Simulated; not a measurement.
# Charge state 0 of I_N in Li9S3N (Pm-3m)

How does the lattice of Li9S3N (Pm-3m) respond to I_N at charge 0, and which states lie at the filling edge? The model is a cell of 104 host atoms with 1 N taken out and 1 I put in.

Program: an electronic-structure code. Level of theory: plane-wave PAW DFT, PBEsol; relaxation and single points of a defect supercell. Results are calculated unless marked as measured.

## Step 1: The structure

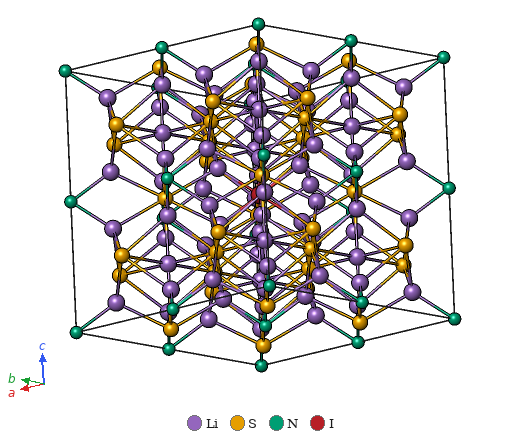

Start, viewed from a free direction; lithium purple, sulfur orange, nitrogen teal, iodine red. Some periodic images of atoms are drawn too.

The cell holds 104 atoms: 72 Li, 24 S, 7 N and 1 I. Its edges and angles: a = 10.909 Å, b = 10.909 Å, c = 10.909 Å, α = 90.0°, β = 90.0°, γ = 90.0°. It derives from Li9S3N (space group Pm-3m). Nearest the centre at fractional (0.500, 0.500, 0.500): I104 at 0.00 Å, Li3 at 2.05 Å, Li27 at 2.05 Å, Li19 at 2.05 Å, Li60 at 2.05 Å, Li93 at 2.05 Å, Li69 at 2.05 Å, Li44 at 2.05 Å.

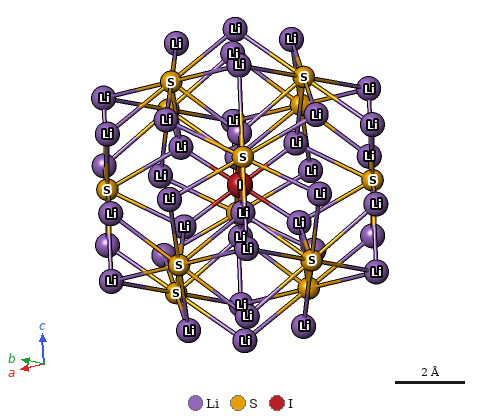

The atoms within 5 Å of the centre.

The host's dielectric constants go in as inputs: 4.54 for the electrons alone, 11.18 with the ions, from a response run on this crystal (DFPT, PBEsol) at that run's own cell.

The cell's shortest repeat is 10.9 Å.

The total moment is held at 2 μB.

## Step 2: Relaxing the atoms, PBEsol

Each atom starts 0.05 Å or so off its site in a random direction: a symmetric start keeps its symmetry, and would miss off-centre moves and Jahn–Teller distortions. Forces are taken at one point at (¼, ¼, ¼). The moment is locked at 2 μB to get this spin state; other moments, where tried, are runs of their own.

q0_M2.relax/input.yaml reads:

```yaml
crystal:
  lattice:
    - [10.90945604, 0.0, 0.0]
    - [0.0, 10.90945604, 0.0]
    - [0.0, 0.0, 10.90945604]
  atoms:
    - { symbol: Li, position: [0.39151863, 0.10848137, 0.39151863] }
    - { symbol: Li, position: [0.10848137, 0.10848137, 0.10848137] }
    - { symbol: Li, position: [0.39151863, 0.39151863, 0.39151863] }
    - { symbol: Li, position: [0.10848137, 0.39151863, 0.10848137] }
    - { symbol: Li, position: [0.39151863, 0.10848137, 0.10848137] }
    - { symbol: Li, position: [0.39151863, 0.39151863, 0.10848137] }
    - { symbol: Li, position: [0.25, 0.25, 0.25] }
    - { symbol: Li, position: [0.10848137, 0.39151863, 0.39151863] }
    - { symbol: Li, position: [0.10848137, 0.10848137, 0.39151863] }
    - { symbol: S, position: [0.25, 0.25, 0.0] }
    - { symbol: S, position: [0.0, 0.25, 0.25] }
    - { symbol: S, position: [0.25, 0.0, 0.25] }
    - { symbol: "N", position: [0.0, 0.0, 0.0] }
    - { symbol: Li, position: [0.39151863, 0.10848137, 0.89151863] }
    - { symbol: Li, position: [0.10848137, 0.10848137, 0.60848137] }
    - { symbol: Li, position: [0.39151863, 0.39151863, 0.89151863] }
    - { symbol: Li, position: [0.10848137, 0.39151863, 0.60848137] }
    - { symbol: Li, position: [0.39151863, 0.10848137, 0.60848137] }
    - { symbol: Li, position: [0.39151863, 0.39151863, 0.60848137] }
    - { symbol: Li, position: [0.25, 0.25, 0.75] }
    - { symbol: Li, position: [0.10848137, 0.39151863, 0.89151863] }
    - { symbol: Li, position: [0.10848137, 0.10848137, 0.89151863] }
    - { symbol: S, position: [0.25, 0.25, 0.5] }
    - { symbol: S, position: [0.0, 0.25, 0.75] }
    - { symbol: S, position: [0.25, 0.0, 0.75] }
    - { symbol: "N", position: [0.0, 0.0, 0.5] }
    - { symbol: Li, position: [0.39151863, 0.60848137, 0.39151863] }
    - { symbol: Li, position: [0.10848137, 0.60848137, 0.10848137] }
    - { symbol: Li, position: [0.39151863, 0.89151863, 0.39151863] }
    - { symbol: Li, position: [0.10848137, 0.89151863, 0.10848137] }
    - { symbol: Li, position: [0.39151863, 0.60848137, 0.10848137] }
    - { symbol: Li, position: [0.39151863, 0.89151863, 0.10848137] }
    - { symbol: Li, position: [0.25, 0.75, 0.25] }
    - { symbol: Li, position: [0.10848137, 0.89151863, 0.39151863] }
    - { symbol: Li, position: [0.10848137, 0.60848137, 0.39151863] }
    - { symbol: S, position: [0.25, 0.75, 0.0] }
    - { symbol: S, position: [0.0, 0.75, 0.25] }
    - { symbol: S, position: [0.25, 0.5, 0.25] }
    - { symbol: "N", position: [0.0, 0.5, 0.0] }
    - { symbol: Li, position: [0.39151863, 0.60848137, 0.89151863] }
    - { symbol: Li, position: [0.10848137, 0.60848137, 0.60848137] }
    - { symbol: Li, position: [0.39151863, 0.89151863, 0.89151863] }
    - { symbol: Li, position: [0.10848137, 0.89151863, 0.60848137] }
    - { symbol: Li, position: [0.39151863, 0.60848137, 0.60848137] }
    - { symbol: Li, position: [0.39151863, 0.89151863, 0.60848137] }
    - { symbol: Li, position: [0.25, 0.75, 0.75] }
    - { symbol: Li, position: [0.10848137, 0.89151863, 0.89151863] }
    - { symbol: Li, position: [0.10848137, 0.60848137, 0.89151863] }
    - { symbol: S, position: [0.25, 0.75, 0.5] }
    - { symbol: S, position: [0.0, 0.75, 0.75] }
    - { symbol: S, position: [0.25, 0.5, 0.75] }
    - { symbol: "N", position: [0.0, 0.5, 0.5] }
    - { symbol: Li, position: [0.89151863, 0.10848137, 0.39151863] }
    - { symbol: Li, position: [0.60848137, 0.10848137, 0.10848137] }
    - { symbol: Li, position: [0.89151863, 0.39151863, 0.39151863] }
    - { symbol: Li, position: [0.60848137, 0.39151863, 0.10848137] }
    - { symbol: Li, position: [0.89151863, 0.10848137, 0.10848137] }
    - { symbol: Li, position: [0.89151863, 0.39151863, 0.10848137] }
    - { symbol: Li, position: [0.75, 0.25, 0.25] }
    - { symbol: Li, position: [0.60848137, 0.39151863, 0.39151863] }
    - { symbol: Li, position: [0.60848137, 0.10848137, 0.39151863] }
    - { symbol: S, position: [0.75, 0.25, 0.0] }
    - { symbol: S, position: [0.5, 0.25, 0.25] }
    - { symbol: S, position: [0.75, 0.0, 0.25] }
    - { symbol: "N", position: [0.5, 0.0, 0.0] }
    - { symbol: Li, position: [0.89151863, 0.10848137, 0.89151863] }
    - { symbol: Li, position: [0.60848137, 0.10848137, 0.60848137] }
    - { symbol: Li, position: [0.89151863, 0.39151863, 0.89151863] }
    - { symbol: Li, position: [0.60848137, 0.39151863, 0.60848137] }
    - { symbol: Li, position: [0.89151863, 0.10848137, 0.60848137] }
    - { symbol: Li, position: [0.89151863, 0.39151863, 0.60848137] }
    - { symbol: Li, position: [0.75, 0.25, 0.75] }
    - { symbol: Li, position: [0.60848137, 0.39151863, 0.89151863] }
    - { symbol: Li, position: [0.60848137, 0.10848137, 0.89151863] }
    - { symbol: S, position: [0.75, 0.25, 0.5] }
    - { symbol: S, position: [0.5, 0.25, 0.75] }
    - { symbol: S, position: [0.75, 0.0, 0.75] }
    - { symbol: "N", position: [0.5, 0.0, 0.5] }
    - { symbol: Li, position: [0.89151863, 0.60848137, 0.39151863] }
    - { symbol: Li, position: [0.60848137, 0.60848137, 0.10848137] }
    - { symbol: Li, position: [0.89151863, 0.89151863, 0.39151863] }
    - { symbol: Li, position: [0.60848137, 0.89151863, 0.10848137] }
    - { symbol: Li, position: [0.89151863, 0.60848137, 0.10848137] }
    - { symbol: Li, position: [0.89151863, 0.89151863, 0.10848137] }
    - { symbol: Li, position: [0.75, 0.75, 0.25] }
    - { symbol: Li, position: [0.60848137, 0.89151863, 0.39151863] }
    - { symbol: Li, position: [0.60848137, 0.60848137, 0.39151863] }
    - { symbol: S, position: [0.75, 0.75, 0.0] }
    - { symbol: S, position: [0.5, 0.75, 0.25] }
    - { symbol: S, position: [0.75, 0.5, 0.25] }
    - { symbol: "N", position: [0.5, 0.5, 0.0] }
    - { symbol: Li, position: [0.89151863, 0.60848137, 0.89151863] }
    - { symbol: Li, position: [0.60848137, 0.60848137, 0.60848137] }
    - { symbol: Li, position: [0.89151863, 0.89151863, 0.89151863] }
    - { symbol: Li, position: [0.60848137, 0.89151863, 0.60848137] }
    - { symbol: Li, position: [0.89151863, 0.60848137, 0.60848137] }
    - { symbol: Li, position: [0.89151863, 0.89151863, 0.60848137] }
    - { symbol: Li, position: [0.75, 0.75, 0.75] }
    - { symbol: Li, position: [0.60848137, 0.89151863, 0.89151863] }
    - { symbol: Li, position: [0.60848137, 0.60848137, 0.89151863] }
    - { symbol: S, position: [0.75, 0.75, 0.5] }
    - { symbol: S, position: [0.5, 0.75, 0.75] }
    - { symbol: S, position: [0.75, 0.5, 0.75] }
    - { symbol: I, position: [0.5, 0.5, 0.5] }
  host:
    repeats: [2, 2, 2]
    atoms:
      - { symbol: Li, position: [0.78303726, 0.21696274, 0.78303726] }
      - { symbol: Li, position: [0.21696274, 0.21696274, 0.21696274] }
      # ... 11 more atoms of the perfect host
basis:
  ecutwfc: 420
  xc_grid: 2
hamiltonian:
  xc: pbesol
kpoints:
  mp_grid: { grid: [1, 1, 1], shift: [0.25, 0.25, 0.25] }
magnetization:
  spin_polarized: true
  initial_magnetization: 2
  spin_locking: { lock_magnetization: hard }
scf:
  occupations: { method: fixed }
  max_iter: 100
output:
  forces: true
  charged_corrections:
    epsilon: 4.54
    static_epsilon: 11.18
    defect_position: [0.5, 0.5, 0.5]
relax:
  f_tol: 0.02
  max_steps: 80
  random_displacement: { amplitude: 0.05, seed: 9118 }
checkpoint:
  write: "../q0_M2.relax.run"
  compress: false
  write_wavefunctions: true
  write_every: 100000
```

Launch:

```
$ dft run input.yaml --threads 4 --pin off --max-ram 7536MiB --backend cpu --events-out ev --progress --plain --runs-dir out
```

Numbers of over 12 decimals in the logs are rounded to 6 here.

The log of the run:

```text
[... repeated set-up lines and file paths are left out, and long positions are rounded to six places ...]
Engine: dft, x86_64-unknown-linux-gnu
Pseudopotentials: kind: paw
Pseudopotential: Li, paw, valence charge 3, recommended cutoff 420 eV (normal), Li.paw
Pseudopotential: S, paw, valence charge 6, recommended cutoff 420 eV (normal), S.paw
Pseudopotential: N, paw, valence charge 5, recommended cutoff 420 eV (normal), N.paw
Pseudopotential: I, paw, valence charge 17, recommended cutoff 420 eV (normal), I.paw
Functional definition: PBEsol
  exchange = pbesol_x
  correlation = pbesol_c
Crystal: 104 atoms, lattice volume = 1298.402 Å³
Basis set: ecut = 420 eV, 25413 PW (Γ), exchange–correlation on 150×150×150 points (8 copies of the dense FFT grid, shifted against one another)
Bands: 311, of which v1, the nominal top of the filled ones, is band 206 counted from 1 (205 counted from 0)
Symmetry: 1 space group operations
k-points: 1
Non-local potential: Li, projectors of the file, l = 0: 3, l = 1: 2, l = 2: 1
Non-local potential: S, projectors of the file, l = 0: 2, l = 1: 2, l = 2: 2
Non-local potential: N, projectors of the file, l = 0: 2, l = 1: 2, l = 2: 1
Non-local potential: I, projectors of the file, l = 0: 2, l = 1: 2, l = 2: 2, l = 3: 2
PAW form: soft (Blöchl's): semilocal exchange-correlation on the pseudo side does not see the compensation charge
PAW frozen core: S, regenerated for the run's functional, and the local potential with it (the file was generated under x = pbe(κ = 0.804, μ = 0.219515), c = pbe(β = 0.066725))
PAW frozen core: N, regenerated for the run's functional, and the local potential with it (the file was generated under x = pbe(κ = 0.804, μ = 0.219515), c = pbe(β = 0.066725))
PAW frozen core: I, regenerated for the run's functional, and the local potential with it (the file was generated under x = pbe(κ = 0.804, μ = 0.219515), c = pbe(β = 0.066725))
PAW one-centre angular grid: Li, 110 points (default); XC on 64 Gauss nodes
PAW one-centre angular grid: S, 110 points (default); XC on 64 Gauss nodes
PAW one-centre angular grid: N, 110 points (default); XC on 64 Gauss nodes
PAW one-centre angular grid: I, 590 points (default); XC on 64 Gauss nodes
Initial density: superposition of atomic densities (chi_scale 0.1, normalization cell, long waves kept (reshape's long-wave potential 0.06 eV rms))
Starting moments: Σ|m| = 2 μB on 104 of 104 sites
Initial wavefunctions: pseudopotential atomic-orbital guess
Functional: x = pbesol(κ = 0.804, μ = 0.123457), c = pbesol(β = 0.046)
SCF iter   1: F=—  HF=-46047.749887 eV  |F-HF|=—  |Δ(HF+E_count)|=         —  Δρ=2.13e-2 (↑1.88e-2 ↓2.13e-2)  dr2=4.88e1  dr2_m=6.12e-2  M=2.000 μB ∫|m|=2.002 μB  β_m=0.30  ethr=3.10e-3  ⟨swp⟩=6.0  Hψ=1814  notcnv=0  defer=202
preconditioner: auto → Resta (q_TF=auto, 2.253 Å⁻¹)  ε∞=3.2  [insulator: Δε(μ)=0.646 eV  Ē_g=11.010 eV  n_scr=250 (ndim 8)  ℏωp=16.4 eV  f_vac=0.000  ε∞_Penn≈3.2]
spin=Collinear: Resta preconditioning applied to the charge; magnetization (m = ρ↑ − ρ↓) channel mixes plain (no charge-response kernel on spin).
SCF iter   2: F=—  HF=-46037.895712 eV  |F-HF|=—  |Δ(HF+E_count)|=    9.85e0  Δρ=1.29e-2 (↑1.10e-2 ↓1.29e-2)  dr2=1.36e1  dr2_m=4.35e-2  M=2.000 μB ∫|m|=2.004 μB  β_m=0.43  ethr=3.10e-3  ⟨swp⟩=3.5  Hψ=910  notcnv=0  defer=204
SCF iter   3: F=—  HF=-46034.551867 eV  |F-HF|=—  |Δ(HF+E_count)|=    3.34e0  Δρ=6.54e-3 (↑5.99e-3 ↓6.54e-3)  dr2=2.71e0  dr2_m=1.32e-2  M=2.000 μB ∫|m|=2.027 μB  β_m=0.62  ethr=3.10e-3  ⟨swp⟩=3.0  Hψ=650  notcnv=0  defer=205
SCF iter   4: F=—  HF=-46033.878863 eV  |F-HF|=—  |Δ(HF+E_count)|=   6.73e-1  Δρ=1.10e-3 (↑1.10e-3 ↓1.08e-3)  dr2=8.85e-2  dr2_m=3.95e-4  M=2.000 μB ∫|m|=2.080 μB  β_m=0.71  ethr=6.58e-4  ⟨swp⟩=2.5  Hψ=794  notcnv=0  defer=205
SCF iter   5: F=—  HF=-46033.889066 eV  |F-HF|=—  |Δ(HF+E_count)|=   1.02e-2  Δρ=7.50e-4 (↑7.29e-4 ↓7.50e-4)  dr2=3.33e-2  dr2_m=4.84e-5  M=2.000 μB ∫|m|=2.084 μB  β_m=0.65  ethr=2.15e-5  ⟨swp⟩=3.5  Hψ=773  notcnv=0  defer=206
SCF iter   6: F=—  HF=-46033.885876 eV  |F-HF|=—  |Δ(HF+E_count)|=   3.19e-3  Δρ=2.83e-4 (↑2.72e-4 ↓2.83e-4)  dr2=4.36e-3  dr2_m=1.58e-5  M=2.000 μB ∫|m|=2.084 μB  β_m=0.66  ethr=8.09e-6  ⟨swp⟩=2.0  Hψ=635  notcnv=0  defer=206
SCF iter   7: F=—  HF=-46033.885456 eV  |F-HF|=—  |Δ(HF+E_count)|=   4.20e-4  Δρ=7.03e-5 (↑6.94e-5 ↓7.03e-5)  dr2=3.04e-4  dr2_m=5.44e-7  M=2.000 μB ∫|m|=2.084 μB  β_m=0.72  ethr=1.06e-6  ⟨swp⟩=2.0  Hψ=764  notcnv=0  defer=206
SCF iter   8: F=—  HF=-46033.885569 eV  |F-HF|=—  |Δ(HF+E_count)|=   1.13e-4  Δρ=2.24e-5 (↑2.22e-5 ↓2.24e-5)  dr2=4.03e-5  dr2_m=2.21e-7  M=2.000 μB ∫|m|=2.084 μB  β_m=0.77  ethr=7.39e-8  ⟨swp⟩=2.0  Hψ=629  notcnv=0  defer=206
SCF iter   9: F=—  HF=-46033.885580 eV  |F-HF|=—  |Δ(HF+E_count)|=   1.14e-5  Δρ=1.44e-5 (↑1.44e-5 ↓1.42e-5)  dr2=1.32e-5  dr2_m=1.42e-8  M=2.000 μB ∫|m|=2.084 μB  β_m=0.66  ethr=2.43e-9  ⟨swp⟩=4.5  Hψ=1346  notcnv=0
SCF iter  10: F=-46033.885578 eV  HF=-46033.885579 eV  |F-HF|=2.51e-7  |Δ(HF+E_count)|=   1.81e-6  Δρ=4.01e-6 (↑3.76e-6 ↓4.01e-6)  dr2=9.01e-7  dr2_m=1.02e-8  M=2.000 μB ∫|m|=2.084 μB  ethr=2.43e-9  ⟨swp⟩=4.0  Hψ=1284  notcnv=0
SCF 1 converged in 10 iterations: F = -46033.885578 eV  dr2 = 9.01e-7
  greatest PAW one-centre occupation: 1.000 electrons in one spin orbital (limit 2), on the Li atom at site 59 (counted from 0), in its partial waves of l = 0
relax step   1: F+E_penalty+E_count = -46033.88557835 eV  Δ(F+E_penalty+E_count) = +0.000e0 eV  max|allowed force component| = 3.365e0 eV/Å  Δτ_max = 0.0000 Å  (10 SCF iters, dr2 threshold 1.00e-5 eV, accepted)
[...]
relax step   2: F+E_penalty+E_count = -46039.32680505 eV  Δ(F+E_penalty+E_count) = -5.441e0 eV  max|allowed force component| = 1.452e0 eV/Å  Δτ_max = 0.1946 Å  (7 SCF iters, dr2 threshold 1.00e-4 eV, accepted)
relax step   3: F+E_penalty+E_count = -46041.48330578 eV  Δ(F+E_penalty+E_count) = -2.157e0 eV  max|allowed force component| = 4.015e-1 eV/Å  Δτ_max = 0.1949 Å  (7 SCF iters, dr2 threshold 1.00e-4 eV, accepted)
relax step   4: F+E_penalty+E_count = -46042.00184382 eV  Δ(F+E_penalty+E_count) = -5.185e-1 eV  max|allowed force component| = 6.058e-2 eV/Å  Δτ_max = 0.1905 Å  (8 SCF iters, dr2 threshold 1.23e-5 eV, accepted)
[...]
relax step   5: F+E_penalty+E_count = -46042.00962316 eV  Δ(F+E_penalty+E_count) = -7.779e-3 eV  max|allowed force component| = 1.680e-2 eV/Å  Δτ_max = 0.0114 Å  (8 SCF iters, accepted)
NSCF: frozen V_eff on 1 k-points
the band table was solved once a step of the walk had ended and its energy, with any forces and stress, was formed, with the checks that follow a solve (2982 applications of the Hamiltonian). They found nothing against the state; [...]
SCF converged after 8 iterations
Stability checked in part: among states of this total moment the steps that led to this state did not find it unstable. No probe was made; neither looks for a lower state of another moment (fixed_total_moment; see scf.lower_state_search)
Magnetization: 2.0000 μB (207.0000 up, 205.0000 down)
Absolute magnetization: 2.2403 μB (∫|ρ↑−ρ↓|, with the PAW one-centre terms)
Spin contamination: 0.0051 ħ² per cell (⟨S²⟩ above its minimum at these occupations)
Per-site moments (μB) at R_I (Å): [(0.00392613, 0.840226), (0.00271001, 0.826338), (0.00662338, 0.972720), [... 101 left out ...]
Free energy (F): -46042.009623 eV
Harris-Foulkes:  -46042.009623 eV  (|F-HF|=3.27e-10)
Internal energy: -46042.009623 eV  (E = F + TS)
E sigma→0 (E₀):  -46042.009623 eV
Fermi energy:    6.720883 (↑ 6.720883, ↓ 3.896876) eV
--- Per-component energies (eV) ---
  E_band       = -6279.584037
  E_kinetic    = 5336.806409
  E_local      = -14644.298612  (includes V_loc(G=0)·N_el)
  E_nonlocal   = -1465.052264
  E_hartree    = 4919.188137
  E_xc         = -3676.162712
  E_vxc        = -3830.884427  (∫ρ·V_xc dr)
  E_paw        = -21027.967414  (= ΣΔE_a)
  E_vpaw       = -1514.533726  (= ΣTr[D̂ρ^β])
  E_aug_tail   = 0.001979  (compensation charges beyond the density's cutoff)
  E_ewald      = -15486.620763
  E_core_change = 2.095617  (= ΣΔE_core)
  E_smearing   = -0.000000  (= −TS)
  E_closure    = 0.000000  (closes the sum)
  Σ components = -46042.009623   (vs F -46042.009623, Δ=0.00e0)
--- Forces (eV/Å), atoms counted from 1 ---
  atom   1  Li    -0.00074689     0.00724083    -0.00404202
  atom   2  Li    -0.00566008    -0.00530328    -0.00477839
  atom   3  Li     0.00247305     0.00094913    -0.00193276
  [... 15 atoms left out ...]
  atom  19  Li     0.00318008     0.00166361    -0.00169835
  [... 7 atoms left out ...]
  atom  27  Li     0.00192989    -0.00055232    -0.00214365
  [... 16 atoms left out ...]
  atom  44  Li     0.00412118    -0.00286771    -0.00270957
  [... 6 atoms left out ...]
  atom  51  S      0.00645688    -0.00366383    -0.00368504
  [... 8 atoms left out ...]
  atom  60  Li    -0.00290270     0.00269615    -0.00239806
  [... 8 atoms left out ...]
  atom  69  Li    -0.00293705     0.00170595    -0.00537139
  [... 17 atoms left out ...]
  atom  87  Li    -0.00273981    -0.00148711    -0.00085227
  [... 5 atoms left out ...]
  atom  93  Li    -0.00208982    -0.00283251    -0.00367797
  [... 10 atoms left out ...]
  atom 104  I     -0.00212629    -0.00114570     0.01146574
  max |Σ_I F_I| component: 2.93e-5 eV/Å
--- Band table (eV) ---
  k-point 0 ↑: bands = ["-41.9383", "-41.9359", "-41.9358", "-41.9189", [... 303 left out ...] "11.9777", "12.0724", "12.0908", "12.0918"]
  k-point 0 ↓: bands = ["-41.9395", "-41.9371", "-41.9369", "-41.9165", [... 303 left out ...] "12.0706", "12.1116", "12.1345", "12.1354"]
--- Relaxed structure (5 steps of the walk, 5 accepted, 0 SCFs on fresh bases) ---
  F+E_penalty+E_count = -46042.00962316 eV   max|allowed force component| = 1.680e-2 eV/Å
  atoms:
    - { symbol: Li, position: [0.391779, 0.106800, 0.391518] }
    - { symbol: Li, position: [0.106290, 0.105982, 0.105859] }
    - { symbol: Li, position: [0.365560, 0.365658, 0.365421] }
    [... 15 atoms left out ...]
    - { symbol: Li, position: [0.366073, 0.366163, 0.634148] }
    [... 7 atoms left out ...]
    - { symbol: Li, position: [0.366145, 0.634558, 0.366178] }
    [... 16 atoms left out ...]
    - { symbol: Li, position: [0.365687, 0.633857, 0.633999] }
    [... 6 atoms left out ...]
    - { symbol: S, position: [0.245713, 0.499971, 0.754229] }
    [... 8 atoms left out ...]
    - { symbol: Li, position: [0.634616, 0.365982, 0.366171] }
    [... 8 atoms left out ...]
    - { symbol: Li, position: [0.633877, 0.365813, 0.634090] }
    [... 17 atoms left out ...]
    - { symbol: Li, position: [0.634160, 0.633978, 0.365475] }
    [... 5 atoms left out ...]
    - { symbol: Li, position: [0.634637, 0.634711, 0.634332] }
    [... 10 atoms left out ...]
    - { symbol: I, position: [0.500179, 0.500115, 0.499762] }
```

Run time: 2.5 min. Hardware: 4 threads of Intel Xeon Platinum 8223CL at 3.00GHz (Skylake/Cascade Lake), shared host; peak memory 4.2 GiB.

[end of part 1 of 2]

[Logs are printed without paths, hosts, clocks, repeated set-up lines and the standing remarks that a program may print on its own settings, such as how far it seeks lower states.]

[Hosts, paths, dates, database ids (printed as entryN), source tags and the programs' standing remarks are cut or masked in the printed files.]

[A defect's name tells the site on which it was built; relaxed atoms can leave that site.]

[For some hosts the program warned that the k-mesh of the response run may be too coarse for force constants and the static dielectric constant; such warnings are not shown here.]
